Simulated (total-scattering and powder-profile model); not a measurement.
# How small crystallites broaden the lines of LiTi₂P₃O₁₂

LiTi₂P₃O₁₂, monoclinic, space group P2₁/c (No. 14); a = 8.609 Å, b = 8.702 Å, c = 14.731 Å and β = 125.1° (computed by DFT). The lines were simulated for Cu Kα₁ radiation with everything equal but the crystallites: large ones, ones of 100 nm and 20 nm, and ones with a microstrain of 0.4 %. The left panel shows the shape that the simulation gives one line, without its neighbours; the right one shows the widths of all lines.

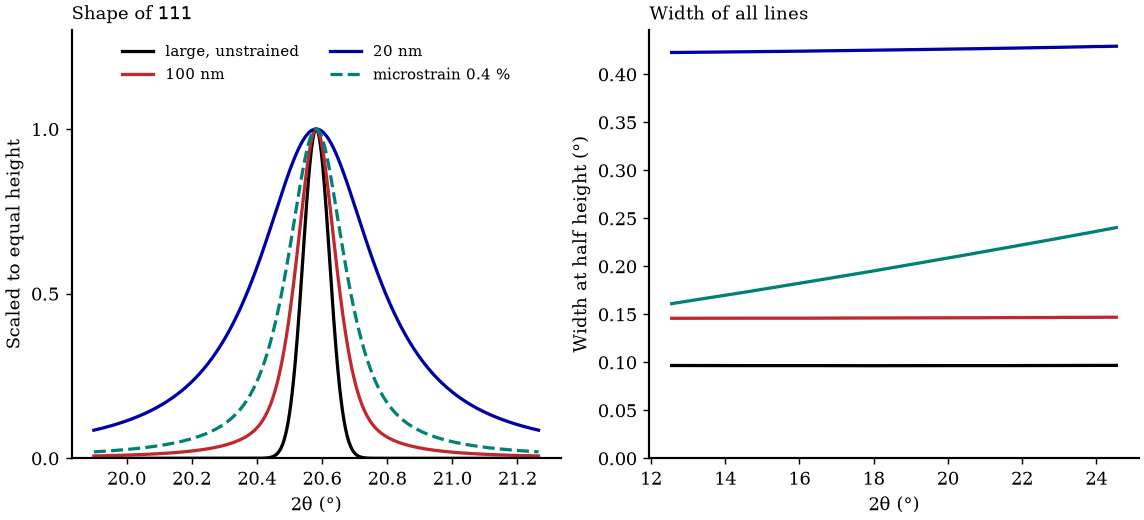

(111) at 20.6° is 0.097° wide for large, unstrained crystallites, which is the instrument's share, and 0.427° for crystallites of 20 nm. Scherrer's formula D = 0.9λ/(β cos θ), with the difference of 0.330° as β, gives 24 nm against the 20 nm put in; the two widths don't simply add, since the instrument's part is Gaussian and that of the size Lorentzian. Microstrain, a spread of the lattice constants, broadens lines by 4ε tan θ and so acts most at high angles (0.161° to 0.240° wide over this range at 0.4 %), while the size broadens them by 1/cos θ, nearly evenly at low angles. That difference tells the two apart. The run says nothing on whether this crystal structure is the stable one.
